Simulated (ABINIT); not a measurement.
# Quasiparticle gap of Be3N2 (P6_3/mmc) in ABINIT, part 3 of 3

Aim: the G0W0 gap of Be3N2 (P6_3/mmc) on PBEsol, step by step.

ABINIT 10.8.3; PBEsol and many-body steps on it, plane waves. Known limits of the many-body steps: not at the basis limit.

So far. Step 4 (Empty states on the mesh, 6×6×2 mesh, 513 bands): On this mesh the gap is 3.248 eV. Step 5 (Screening, 6×6×2 mesh, 467 bands, screening to 274.8 eV): Local fields lower ε∞ by 8 %.

### 6. Self-energy, 6×6×2 mesh, 467 bands, screening to 274.8 eV

The self-energy is evaluated for the states that the input lists, and the levels follow from it, in one-shot runs by the linearised quasiparticle equation.

This step: G0W0 on PBEsol, plane waves, norm-conserving pseudopotentials.

The input, run.abi:

```
acell 3*1.0 Angstrom
rprim 
  2.841679226310 0.000000000023 0.000000000000
  -1.420839613175 2.460966399380 0.000000000000
  0.000000000000 0.000000000000 9.746841010000
ntypat 2
znucl 4 7
natom 10
typat 1 1 1 1 1 1 2 2 2 2
xred 
  0.333333333333 0.666666666667 0.078485970000
  0.666666666667 0.333333333333 0.578485970000
  0.666666666667 0.333333333333 0.921514030000
  0.333333333333 0.666666666667 0.421514030000
  0.000000000000 0.000000000000 0.250000000000
  0.000000000000 0.000000000000 0.750000000000
  0.000000000000 0.000000000000 0.000000000000
  0.000000000000 0.000000000000 0.500000000000
  0.333333333333 0.666666666667 0.250000000000
  0.666666666667 0.333333333333 0.750000000000
pp_dirpath "pseudos"
pseudos "Be.upf, N.upf"
ecut 38
ngkpt 6 6 2
nshiftk 1
shiftk 0 0 0
kptopt 1
chksymbreak 0
istwfk *1
occopt 1
irdwfk 1
optdriver 4
nband 467
gwcalctyp 0
ecutsigx 38
symsigma 1
nkptgw 4
kptgw 
  0.0000000000 0.0000000000 0.0000000000
  0.5000000000 0.0000000000 0.0000000000
  0.0000000000 0.0000000000 0.5000000000
  0.5000000000 0.0000000000 0.5000000000
bdgw 
  21 24
  21 24
  19 24
  21 24
ecuteps 10.1
irdscr 1
ppmodel 1
indata_prefix "in"
outdata_prefix "out"
tmpdata_prefix "tmp"
```

Command:

```bash
> OMP_NUM_THREADS=1 mpirun -n 4 abinit run.abi > log
```

Numbers of over 12 decimals in the logs are rounded to 6 here.

Log:

```text
.Version 10.8.3 of ABINIT. v10.8.2 released Aug 2026.

 Symmetries : space group P6_3/m m c (#194); Bravais hP (primitive hexag.)
[... echo of the input left out ...]
== DATASET  1 ==================================================================
-   mpi_nproc: 4, omp_nthreads: 1 (-1 if OMP is not activated)

--- !DatasetInfo
iteration_state: {dtset: 1, }
dimensions: {natom: 10, nkpt: 14, mband: 467, nsppol: 1, nspinor: 1, nspden: 1, mpw: 5176, }
cutoff_energies: {ecut:  38.0, pawecutdg:  -1.0, }
electrons: {nelect:   4.40000000E+01, charge:   0.00000000E+00, occopt:   1.00000000E+00, tsmear:   1.00000000E-02, }

 SIGMA: Calculation of the GW corrections

 Based on a program developped by R.W. Godby, V. Olevano, G. Onida, and L. Reining.
 Incorporated in ABINIT by V. Olevano, G.-M. Rignanese, and M. Torrent.
.Using double precision arithmetic ; gwpc =  8

[... cell and pseudopotentials left out ...]
--------------------------------------------------------------------------------

 ==== K-mesh for the wavefunctions ====
 Number of points in the irreducible wedge :    14
[... list of points left out ...]
 Together with 24 symmetry operations and time-reversal symmetry
 yields    72 points in the full Brillouin Zone.

 ==== Q-mesh for screening function ====
 Number of points in the irreducible wedge :    14
[... list of points left out ...]
 Together with 24 symmetry operations and time-reversal symmetry
 yields    72 points in the full Brillouin Zone.

 vcoul_init : cutoff-mode = AUXILIARY_FUNCTION
 q-points for optical limit:   1
     1)      0.000010    0.000020    0.000030
 setmesh: FFT mesh size selected  =    25x   25x  108
          total number of points  =        67500

 Number of electrons calculated from density =   44.0000; Expected =   44.0000
 average of density, n =  0.095656
 r_s =    1.3564
 omega_plasma =   29.8340 [eV]

 === KS Band Gaps ===
  >>>> For spin  1
   Minimum direct gap =   4.6453 [eV], located at k-point      :   0.5000  0.0000  0.0000
   Fundamental gap    =   3.2476 [eV], Top of valence bands at :   0.0000  0.0000  0.0000
                                       Bottom of conduction at :   0.5000  0.0000  0.0000
 SIGMA fundamental parameters:
 PLASMON POLE MODEL  1
 number of plane-waves for SigmaX                 5169
 number of plane-waves for SigmaC and W            687
 number of plane-waves for wavefunctions          5169
 number of bands                                   467
 number of independent spin polarizations            1
 number of spinorial components                      1
 number of k-points in IBZ                          14
 number of q-points in IBZ                          14
 number of symmetry operations                      24
 number of k-points in BZ                           72
 number of q-points in BZ                           72
 number of frequencies for dSigma/dE                 9
 frequency step for dSigma/dE [eV]                0.25
 number of omega for Sigma on real axis              0
 max omega for Sigma on real axis  [eV]           0.00
 zcut for avoiding poles [eV]                     0.10

 EPSILON^-1 parameters (SCR file):
 dimension of the eps^-1 matrix on file            687
 dimension of the eps^-1 matrix used               687
 number of plane-waves for wavefunctions          5169
 number of bands                                   467
 number of q-points in IBZ                          14
 number of frequencies                               2
 number of real frequencies                          1
 number of imag frequencies                          1

 matrix elements of self-energy operator (all in [eV])

 Perturbative Calculation

--- !SelfEnergy_ee
iteration_state: {dtset: 1, }
kpoint     : [   0.000,    0.000,    0.000, ]
spin       : 1
KS_gap     :    6.089
QP_gap     :    7.776
Delta_QP_KS:    1.687
data: !SigmaeeData |
     Band     E0 <VxcDFT>   SigX SigC(E0)      Z dSigC/dE  Sig(E)    E-E0       E
       21   5.713 -17.572 -21.452   2.664   0.806  -0.241 -18.553  -0.981   4.733
       22   5.713 -17.572 -21.452   2.664   0.806  -0.241 -18.553  -0.981   4.733
       23  11.803 -13.767  -8.238  -4.671   0.824  -0.214 -13.060   0.706  12.509
       24  12.792 -14.110  -8.044  -5.027   0.819  -0.221 -13.259   0.851  13.642

--- !SelfEnergy_ee
iteration_state: {dtset: 1, }
kpoint     : [   0.500,    0.000,    0.000, ]
spin       : 1
KS_gap     :    4.645
QP_gap     :    6.382
Delta_QP_KS:    1.736
data: !SigmaeeData |
     Band     E0 <VxcDFT>   SigX SigC(E0)      Z dSigC/dE  Sig(E)    E-E0       E
       21   4.268 -16.322 -20.326   2.754   0.801  -0.248 -17.324  -1.002   3.266
       22   4.316 -16.786 -21.088   2.937   0.804  -0.244 -17.883  -1.097   3.219
       23   8.961 -11.364  -6.604  -4.002   0.844  -0.185 -10.724   0.640   9.601
       24  10.762 -11.648  -6.494  -4.295   0.842  -0.188 -10.925   0.723  11.485

--- !SelfEnergy_ee
iteration_state: {dtset: 1, }
kpoint     : [   0.000,    0.000,    0.500, ]
spin       : 1
KS_gap     :    6.933
QP_gap     :    8.743
Delta_QP_KS:    1.810
data: !SigmaeeData |
     Band     E0 <VxcDFT>   SigX SigC(E0)      Z dSigC/dE  Sig(E)    E-E0       E
       19   5.523 -17.395 -21.347   2.704   0.806  -0.241 -18.401  -1.006   4.517
       20   5.523 -17.395 -21.347   2.704   0.806  -0.241 -18.401  -1.006   4.517
[...]
24  12.456 -14.317  -8.450  -4.883   0.817  -0.224 -13.513   0.804  13.260

--- !SelfEnergy_ee
iteration_state: {dtset: 1, }
kpoint     : [   0.500,    0.000,    0.500, ]
spin       : 1
KS_gap     :    6.152
QP_gap     :    7.987
Delta_QP_KS:    1.835
data: !SigmaeeData |
     Band     E0 <VxcDFT>   SigX SigC(E0)      Z dSigC/dE  Sig(E)    E-E0       E
       21   3.976 -16.499 -20.918   3.006   0.804  -0.244 -17.635  -1.136   2.840
       22   3.976 -16.499 -20.918   3.006   0.804  -0.244 -17.635  -1.136   2.840
       23  10.127 -12.231  -7.320  -4.077   0.837  -0.194 -11.532   0.699  10.826
       24  10.127 -12.231  -7.320  -4.077   0.837  -0.194 -11.532   0.699  10.826

== END DATASET(S) ==============================================================
================================================================================

 -outvars: echo values of variables after computation  --------
           etotal      0.0000000000E+00
            nband         467
             nkpt          14
          spgroup         194
 [... the other variables as echoed above ...]

 Calculation completed.
```

The job ended after 15 min (4 MPI ranks of Arm Neoverse V1, shared host; peak memory 5.7 GiB; 58 min of CPU time).

This step gave:

```yaml
g0w0_gap_on_the_mesh: 4.868 eV
starting_gap_on_the_mesh: 3.248 eV
k_of_the_valence_top: 0, 0, 0
k_of_the_conduction_bottom: 0.5, 0, 0
z_at_the_valence_top: 0.806
z_at_the_conduction_bottom: 0.844
least_direct_g0w0_gap_on_the_computed_points: 6.335 eV
```

The gap on the mesh goes from 3.25 eV to 4.87 eV, a correction of +1.62 eV. The start differs from the 3.41 eV found before because the two sample other k points.

Limits: finite bands, cutoff and mesh. v1 is the top filled band, c1 the lowest empty one. Levels before and after the correction, in eV, zero at the valence-band top of each column:

```
           conduction bottom  valence top
Kohn-Sham               3.25         0.00
     G0W0               4.87         0.00
```

```
                  level  energy (eV)
Kohn-Sham       Γ v2-v1        0.000
Kohn-Sham          Γ c1        6.089
Kohn-Sham          Γ c2        7.079
Kohn-Sham  (0.5 0 0) v2       -1.445
Kohn-Sham  (0.5 0 0) v1       -1.398
Kohn-Sham  (0.5 0 0) c1        3.248
Kohn-Sham  (0.5 0 0) c2        5.049
     G0W0       Γ v2-v1        0.000
     G0W0          Γ c1        7.776
     G0W0          Γ c2        8.909
     G0W0  (0.5 0 0) v2       -1.467
     G0W0  (0.5 0 0) v1       -1.514
     G0W0  (0.5 0 0) c1        4.868
     G0W0  (0.5 0 0) c2        6.752
```

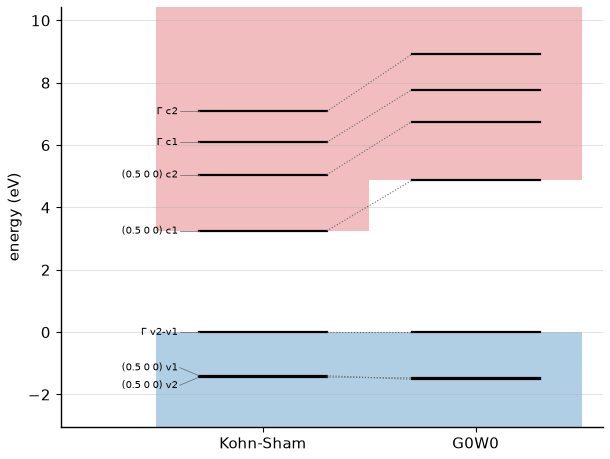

Levels before and after the correction. Shaded: valence and conduction bands.

### 7. Where the time went

Times are wall times on 4 MPI ranks of Arm Neoverse V1, shared host, good to a factor of about two.

```
                          step    time  share  memory (GiB)
                  ground state    38 s    1 %          0.37
bands along the symmetry lines    28 s    1 %          0.37
      empty states on the mesh  14 min   22 %          0.89
                     screening  35 min   54 %           4.8
                   self-energy  15 min   22 %           5.7
```

### 8. Results

```yaml
pbesol_gap: 3.25 eV, indirect
g0w0_gap_on_the_mesh: 4.87 eV
gw_settings: 6×6×2 mesh, 467 bands, screening to 274.8 eV, Godby-Needs plasmon pole
known_limits: not at the basis limit
```

**Reading.** G0W0 moves the gap on the mesh from 3.25 eV to 4.87 eV (+1.62 eV), with Z of 0.81 and 0.84 at the edges. Local fields lower the RPA ε∞ on this mesh from 4.81 to 4.42. The dearest step here is «screening». Bands and cutoff are finite, so the gap is not at the basis limit. The miss can reach some tenths of an eV and take either sign; the mesh is an error of its own.

[Paths, hosts, dates, memory and timing lines, banners, echoed tables and standing remarks are left out of the program output.]

[Logs are printed without paths, hosts, clocks, repeated set-up lines and the standing remarks that a program may print on its own settings, such as how far it seeks lower states.]

[Runs of the session that timed out or met a known fault of the program may be left out.]

[Hosts, paths, dates, database ids (printed as entryN), source tags and the programs' standing remarks are cut or masked in the printed files.]

[G0W0 gaps are taken among the corrected bands and points alone; a level outside them can change the order at an edge.]

[Where the unnamed code stands beside ABINIT at settings called matched, ABINIT's density can come from a denser mesh and the files from another edition; pairs whose starting gaps differed by over 0.03 eV were left out, so agreement reads better than it is.]
